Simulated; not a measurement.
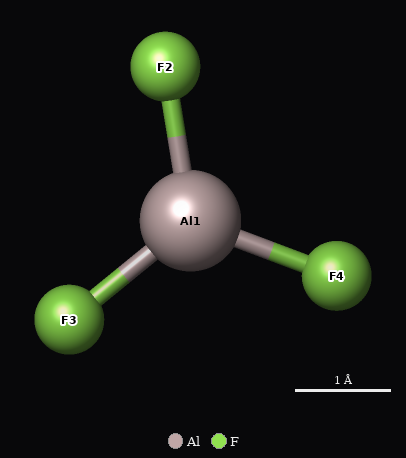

*The structure (ball-and-stick view, seen on its broad side; atoms are numbered from 1 in the order of the input). Sticks mark near contacts.*

**AlF3 (charge −3): single-point calculation**

AlF3, charge −3, multiplicity 2, computed with UKS CAM-B3LYP/x2c-TZVPPall.

Some settings of this run were made unusual or wrong on purpose. The geometry comes from this level: PBE-D4/def2-TZVP. Figures and captions count atoms from 1; the log counts them from 0 in places.

Log
```
Functional definition: CAM-B3LYP
  name "CAM-B3LYP"
  cite "Yanai, Tew & Handy, Chem. Phys. Lett. 393, 51 (2004) doi:10.1016/j.cplett.2004.06.011"
  cite "Iikura, Tsuneda, Yanai & Hirao, J. Chem. Phys. 115, 3540 (2001) doi:10.1063/1.1383587"
  cite "Becke, Phys. Rev. A 38, 3098 (1988) doi:10.1103/PhysRevA.38.3098"
  cite "Lee, Yang & Parr, Phys. Rev. B 37, 785 (1988) doi:10.1103/PhysRevB.37.785"
  cite "Vosko, Wilk & Nusair, Can. J. Phys. 58, 1200 (1980) doi:10.1139/p80-159"
  parameter alpha = 0.19
  parameter beta = 0.46
  parameter omega = 0.33/bohr
  parameter ac = 0.81
  # Exact exchange under (alpha + beta erf(omega r))/r, Becke's under what is left of 1/r.
  exchange = (1 - alpha - beta)*b88_x + beta*b88_x_sr(omega) + alpha*exact_x + beta*exact_x_lr(omega)
  correlation = (1 - ac)*vwn5_c + ac*lyp_c
these checks for a lower state are left out or cut short: stability, starts, cluster_reference, orbital_swaps, neighbouring_geometries, increment
754 factors; their error is unknown
153 factors; integrals over basis functions are off by at most 1.9e-5 eV
mean field evaluation 1: about -14729.9193 eV, gradient 9.5e1 eV
mean field evaluation 2: about -14721.1027 eV, gradient 1.3e2 eV
mean field evaluation 4: about -14757.4034 eV, gradient 1.2e0 eV
mean field evaluation 8: about -14757.4527 eV, gradient 3.2e-2 eV
mean field evaluation 16: about -14757.4527 eV, gradient 9.3e-5 eV
mean field -14757.45270595 eV, -542.3263839828 hartree, gradient 7.5e-6 eV, S^2 0.762139; 0 other end points of the search recorded, 0 dependent functions left out
the calculation of the forces begins
reference -14757.45281610 eV, -542.3263880307 hartree; 22, 21 occupied and 113, 114 virtual orbitals, 754 factors
Total energy: -14757.45281610 eV, -542.3263880307 hartree
Relativity: scalar
Atom 0 at    -0.000020    -0.000008    -0.000009 Å, force    -0.000159    -0.000017    -0.000159 eV/Å
Atom 1 at     1.646824    -0.027530     0.013202 Å, force     3.004458    -0.050193     0.024139 eV/Å
Atom 2 at    -0.799456     1.440007    -0.017226 Å, force    -1.458428     2.627607    -0.031377 eV/Å
Atom 3 at    -0.847348    -1.412469     0.004023 Å, force    -1.545872    -2.577398     0.007397 eV/Å
Dipole moment:     0.000084     0.000035     0.000045 e Å
Checks for a lower state left out: stability, starts, cluster_reference, orbital_swaps, neighbouring_geometries, increment
```

This output came from the following input.

The input
```yaml
crystal:
  periodic: [false, false, false]
  atoms:
    - {symbol: Al, position_ang: [-0.000020, -0.000008, -0.000009]}
    - {symbol: F, position_ang: [1.646824, -0.027530, 0.013202]}
    - {symbol: F, position_ang: [-0.799456, 1.440007, -0.017226]}
    - {symbol: F, position_ang: [-0.847348, -1.412469, 0.004023]}
basis:
  gaussian: {orbitals: x2c-TZVPPall}
total_charge: -3
magnetization: {spin_polarized: true, initial_magnetization: 1}
hamiltonian: {xc: {name: CAM-B3LYP}}
scf: {lower_state_search: off}
output: {forces: true}
```

Launched with:
```bash
dft run in.yaml --threads 2 --pin off --events-out ev --progress --plain --max-ram 4352MiB
```

What the run reported

```tsv
quantity	value
outcome	converged
total energy	−14757.4528 eV
⟨S²⟩	0.762
largest force (length of the vector)	3.005 eV/Å
hardware	2 threads of AMD EPYC, 108 GiB of memory available, shared host
wall time	2.7 s (CPU time 5 s)
peak memory	0.28 GiB
```

What went wrong

This input holds a deliberate fault: charge. The program still converged, but the numbers can't be taken as results for the intended system.
